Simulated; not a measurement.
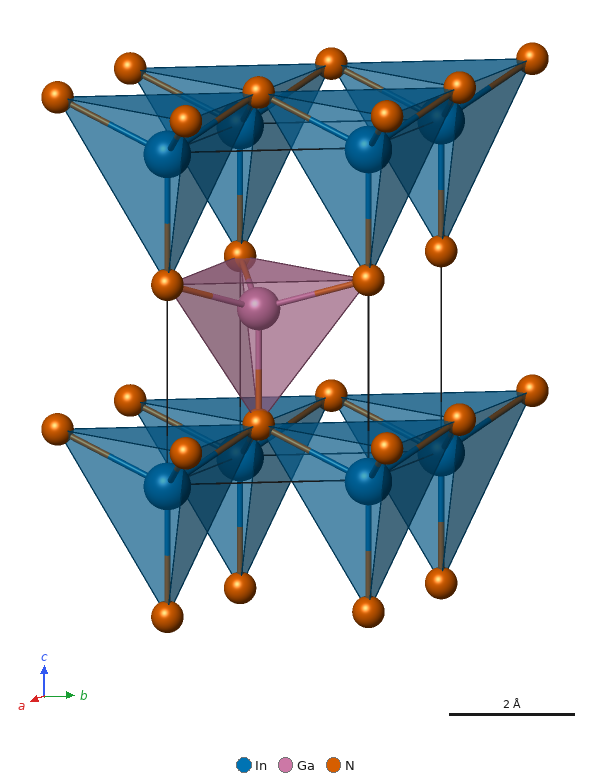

Figure 1. The structure as given in the input (polyhedral view of the cell of the calculation, seen slightly off an axis; polyhedra are completed across the faces of the cell).

## Single-point calculation of InGaN$_{2}$

System: InGaN$_{2}$ (4 atoms in the cell).
Method: DFT, LDA, plane waves, PAW, no spin polarisation.

The structure derives from a Materials Project entry.

**The input**
```yaml
crystal:
  lattice:
    - [3.2675223143, 0.0, 0.0]
    - [-1.6337611571, 2.8297573317, 0.0]
    - [0.0, 0.0, 5.3893386294]
  atoms:
    - { symbol: In, position: [0.0, 0.0, 0.9950273362] }
    - { symbol: Ga, position: [0.6666666667, 0.3333333333, 0.4965744374] }
    - { symbol: "N", position: [0.6666666667, 0.3333333333, 0.1477308443] }
    - { symbol: "N", position: [0.0, 0.0, 0.6022663822] }
basis:
  ecutwfc: 420
  xc_grid: 1
kpoints:
  mp_grid: { grid: [6, 6, 4] }
hamiltonian:
  xc: lda
scf:
  occupations: { method: tetrahedron_uncorrected }
output:
  forces: true
  eigenvalues: true
  stress: true
```

Machine: 1 thread of AMD EPYC (Zen 5), 32 GiB of memory available, shared host.

Launch command:
```bash
dft run input.yaml --threads 1 --pin off --max-ram 3072MiB --backend cpu --events-out ev --progress --plain --runs-dir out
```

**Output**
```
Engine: dft, x86_64-unknown-linux-gnu
Pseudopotentials: kind: paw
Pseudopotential: In, paw, valence charge 13, recommended cutoff 420 eV (normal), In.paw
Pseudopotential: Ga, paw, valence charge 13, recommended cutoff 420 eV (normal), Ga.paw
Pseudopotential: N, paw, valence charge 5, recommended cutoff 420 eV (normal), N.paw
Functional definition: SPW92
  exchange = slater_x
  correlation = pw_c
Crystal: 4 atoms, lattice volume = 49.831 Å³
Basis set: ecut = 420 eV, 991 PW (Γ)
Bands: 22, of which v1, the nominal top of the filled ones, is band 18 counted from 1 (17 counted from 0)
Symmetry: 6 space group operations
Space group: P3m1 (ITA 156), of the structure as read, at distance tolerance 3.7e-5 Å
k-points: 24 of 144 (time reversal used)
Non-local potential: In, projectors of the file, l = 0: 2, l = 1: 2, l = 2: 2, l = 3: 2
Non-local potential: Ga, projectors of the file, l = 0: 2, l = 1: 2, l = 2: 3, l = 3: 1
Non-local potential: N, projectors of the file, l = 0: 2, l = 1: 2, l = 2: 1
PAW form: soft (Blöchl's): semilocal exchange-correlation on the pseudo side does not see the compensation charge
PAW frozen core: In, regenerated for the run's functional, and the local potential with it (the file was generated under x = pbe(κ = 0.804, μ = 0.2195149727645171), c = pbe(β = 0.06672455060314922))
PAW frozen core: Ga, regenerated for the run's functional, and the local potential with it (the file was generated under x = pbe(κ = 0.804, μ = 0.2195149727645171), c = pbe(β = 0.06672455060314922))
PAW frozen core: N, regenerated for the run's functional, and the local potential with it (the file was generated under x = pbe(κ = 0.804, μ = 0.2195149727645171), c = pbe(β = 0.06672455060314922))
PAW one-centre angular grid: In, 590 points (default); XC on 64 Gauss nodes
PAW one-centre angular grid: Ga, 590 points (default); XC on 64 Gauss nodes
PAW one-centre angular grid: N, 110 points (default); XC on 64 Gauss nodes
Initial density: superposition of atomic densities (neutral atoms: chi_scale 0, normalization atom), corrected by the library's trained network
Initial wavefunctions: pseudopotential atomic-orbital guess
Functional: x = slater, c = lda
SCF iter   1: F=—  HF=-9912.802427 eV  |F-HF|=—  |Δ(HF+E_count)|=         —  Δρ=1.49e-2  dr2=1.08e-1  ethr=1.77e-3  ⟨swp⟩=5.7  Hψ=2338  notcnv=0
preconditioner: auto → Resta (q_TF=auto, 2.584 Å⁻¹)  ε∞=5.0  [insulator: Δε(μ)=0.486 eV  Ē_g=15.879 eV  n_scr=22 (ndim 8)  ℏωp=31.6 eV  f_vac=0.005  ε∞_Penn≈5.0]
SCF iter   2: F=—  HF=-9912.772265 eV  |F-HF|=—  |Δ(HF+E_count)|=   3.02e-2  Δρ=4.20e-3  dr2=5.12e-3  ethr=3.01e-4  ⟨swp⟩=2.4  Hψ=1028  notcnv=0
SCF iter   3: F=—  HF=-9912.770619 eV  |F-HF|=—  |Δ(HF+E_count)|=   1.65e-3  Δρ=1.62e-3  dr2=8.32e-4  ethr=1.42e-5  ⟨swp⟩=2.1  Hψ=894  notcnv=0
SCF iter   4: F=—  HF=-9912.770351 eV  |F-HF|=—  |Δ(HF+E_count)|=   2.68e-4  Δρ=4.17e-4  dr2=7.28e-5  ethr=2.31e-6  ⟨swp⟩=2.7  Hψ=962  notcnv=0
SCF iter   5: F=—  HF=-9912.770339 eV  |F-HF|=—  |Δ(HF+E_count)|=   1.19e-5  Δρ=1.68e-4  dr2=1.29e-5  ethr=2.02e-7  ⟨swp⟩=2.0  Hψ=1011  notcnv=0
SCF iter   6: F=—  HF=-9912.770336 eV  |F-HF|=—  |Δ(HF+E_count)|=   2.91e-6  Δρ=4.96e-5  dr2=1.19e-6  ethr=3.57e-8  ⟨swp⟩=2.0  Hψ=1010  notcnv=0
SCF iter   7: F=—  HF=-9912.770336 eV  |F-HF|=—  |Δ(HF+E_count)|=   1.08e-7  Δρ=1.83e-5  dr2=1.63e-7  ethr=3.29e-9  ⟨swp⟩=2.0  Hψ=1024  notcnv=0
SCF iter   8: F=-9912.770336 eV  HF=-9912.770336 eV  |F-HF|=6.05e-9  |Δ(HF+E_count)|=   8.29e-8  Δρ=5.50e-6  dr2=1.64e-8  ethr=2.78e-10  ⟨swp⟩=4.4  Hψ=1927  notcnv=0
SCF 1 converged in 8 iterations: F = -9912.770336 eV  dr2 = 1.64e-8
  greatest PAW one-centre occupation: 0.996 electrons in one spin orbital (limit 2), on the Ga atom at site 1 (counted from 0), in its partial waves of l = 2
SCF converged after 8 iterations
Free energy (F): -9912.770336 eV
Harris-Foulkes:  -9912.770336 eV  (|F-HF|=6.05e-9)
Internal energy: -9912.770336 eV  (E = F + TS)
E sigma→0 (E₀):  -9912.770336 eV
Fermi energy:    10.631503 eV
--- Per-component energies (eV) ---
  E_band       = 17.123737
  E_kinetic    = 626.496641
  E_local      = -3148.243296  (includes V_loc(G=0)·N_el)
  E_nonlocal   = 897.777552
  E_hartree    = 1361.571953
  E_xc         = -401.403106
  E_vxc        = -312.174279  (∫ρ·V_xc dr)
  E_paw        = -6172.255626  (= ΣΔE_a)
  E_vpaw       = -769.880970  (= ΣTr[D̂ρ^β])
  E_aug_tail   = 0.000134  (compensation charges beyond the density's cutoff)
  E_ewald      = -3078.887692
  E_core_change = 2.173104  (= ΣΔE_core)
  E_smearing   = -0.000000  (= −TS)
  E_closure    = 0.000000  (closes the sum)
  Σ components = -9912.770336   (vs F -9912.770336, Δ=0.00e0)
--- Forces (eV/Å), atoms counted from 1 ---
  atom   1  In     0.00000000    -0.00000000     0.00248783
  atom   2  Ga     0.00000000     0.00000000    -0.00240681
  atom   3  N      0.00000000    -0.00000000     0.00025563
  atom   4  N     -0.00000000    -0.00000000    -0.00032970
  max |Σ_I F_I| component: 6.95e-6 eV/Å
--- Stress (GPa, compression-positive) ---
        7.994983      -0.000000      -0.000000
       -0.000000       7.994983       0.000000
       -0.000000       0.000000       7.904024
  P = ⅓ Tr σ = 7.9647 GPa (79.647 kbar)
--- Band table (eV; the first three rows and the last of 24) ---
  k-point 0: bands = ["-5.2787", "-4.7690", "-3.2995", "-3.2995", "-3.2447", "-3.0938", "-3.0938", "-2.9067", "-2.9067", "-2.4194", "-2.4194", "-1.0921", "3.3908", "9.2355", "9.2355", "10.2280", "10.6315", "10.6315", "11.2336", "14.2444", "18.2570", "19.9249"]
  k-point 1: bands = ["-5.1643", "-4.7633", "-3.2999", "-3.2999", "-3.1522", "-3.1047", "-3.1047", "-2.8936", "-2.8936", "-2.4221", "-2.4221", "-1.7367", "4.4504", "8.7082", "9.3456", "9.3456", "10.5080", "10.5080", "12.4998", "14.2219", "17.8345", "19.9406"]
  k-point 2: bands = ["-5.0301", "-4.7662", "-3.3000", "-3.3000", "-3.1154", "-3.1154", "-2.8810", "-2.8810", "-2.8458", "-2.5087", "-2.4250", "-2.4250", "6.3434", "6.7681", "9.4865", "9.4865", "10.3546", "10.3546", "13.4267", "14.1042", "17.3021", "19.3993"]
  k-point 23: bands = ["-4.8814", "-4.5194", "-3.1937", "-3.1662", "-3.1574", "-3.0800", "-2.7842", "-2.6522", "-2.5641", "-2.5055", "-1.0030", "-0.0421", "4.0957", "4.8750", "6.0467", "6.7515", "8.5928", "9.1215", "16.1293", "16.2698", "16.4321", "17.8044"]
```

**Key numbers**

- outcome: converged
- space group (tolerance 0.01 Å): P3m1 (156)
- electrons treated: 36
- free energy: −9912.7703 eV
- Fermi energy: 10.632 eV
- gap on the k-point mesh: 0.60 eV
- pressure: 7.96 GPa
- largest force (length of the vector): 0.002 eV/Å
- wall time: 0.89 s
- peak memory: 0.36 GiB

**Remarks**

Settings chosen away from the usual ones: basis.xc_grid set to 1; kpoints.mp_grid.grid set to [6, 6, 4] (from [12, 12, 8]); scf.occupations.method set to tetrahedron_uncorrected (from fixed). These settings are looser than, or depart from, a standard set-up, so the numbers are not reference values for this system.
